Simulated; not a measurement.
# S_Br in AgBr: formation energy and charge states

S on a Br site (S_Br) in AgBr (Fm3̄m), in a supercell of 54 atoms. The energies are r²SCAN results of an electronic-structure code. Formation energies are given with chemical potentials of the pure elements. For Br that is the Br-rich limit. Other conditions shift all charge states alike, by an amount that depends on the compounds of S too. Each straight piece belongs to one charge state, whose charge is the slope; dots mark the transition levels.

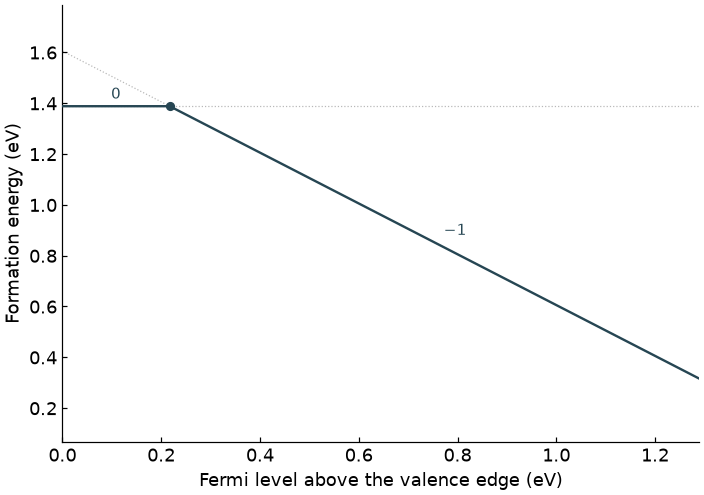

**Which charge state is the lowest with the Fermi level 0.3 eV above the valence edge, and what does the defect cost there?** −1, at 1.31 eV.

**Where is the level ε(0/−1)?** 0.22 eV above the valence edge, which is 1.07 eV below the conduction edge.

**Does it act as a donor or an acceptor when the Fermi level is in the middle of the gap?** As an acceptor: it is negatively charged.

Charge states from 0 to −1 were run. Charged states carry corrections for the periodic images and the potential's zero, of up to 0.11 eV. The gap is 1.29 eV in r²SCAN, as a rule still less than the measured one. S is taken from the pure element. If one of its compounds is more stable under these conditions, the defect costs more, by the same amount in every charge state.

Values given without a source come from calculations.

Measured cost of this study's runs, whether or not they are used above, all on 4 threads of Arm Neoverse V2, shared host:

| run | level | formula | atoms | charge | k-mesh | cutoff | wall time |
| --- | --- | --- | --- | --- | --- | --- | --- |
| cell relaxation | r2SCAN | AgBr | 2 | 0 | 8×8×8 | 500 eV | 1.6 s |
| SCF | r2SCAN | AgBr | 2 | 0 | 8×8×8 | 500 eV | 0.84 s |
| SCF | r2SCAN | AgBr | 54 | 0 | 1×1×1 | 500 eV | 17 s |
| relaxation of atoms | r2SCAN | Ag27SBr26 | 54 | -1 | 1×1×1 | 500 eV | 7.6 min |
| relaxation of atoms | r2SCAN, spin-polarised | Ag27SBr26 | 54 | 0 | 1×1×1 | 500 eV | 58 min |
| SCF and bands | r2SCAN | AgBr | 2 | 0 | 3×3×3 | 500 eV | 2.2 s |
| SCF, from a saved state | r2SCAN | Ag27SBr26 | 54 | -1 | 2×2×2 | 500 eV | 4.7 min |
| SCF, from a saved state | r2SCAN, spin-polarised | Ag27SBr26 | 54 | 0 | 2×2×2 | 500 eV | 14 min |
| SCF and fields at the nuclei, from a saved state | r2SCAN, spin-polarised | Ag27SBr26 | 54 | 0 | 2×2×2 | 500 eV | 12 min |
| SCF and bands | r2SCAN | AgBr | 2 | 0 | 6×6×6 | 500 eV | 2.6 s |
| place-levels (post-processing) | r2SCAN | Ag27SBr26 | 54 | 0 | – | – | 0.19 s |

Each time is that of one step. Some steps read the files of earlier runs, which need not all be listed here.
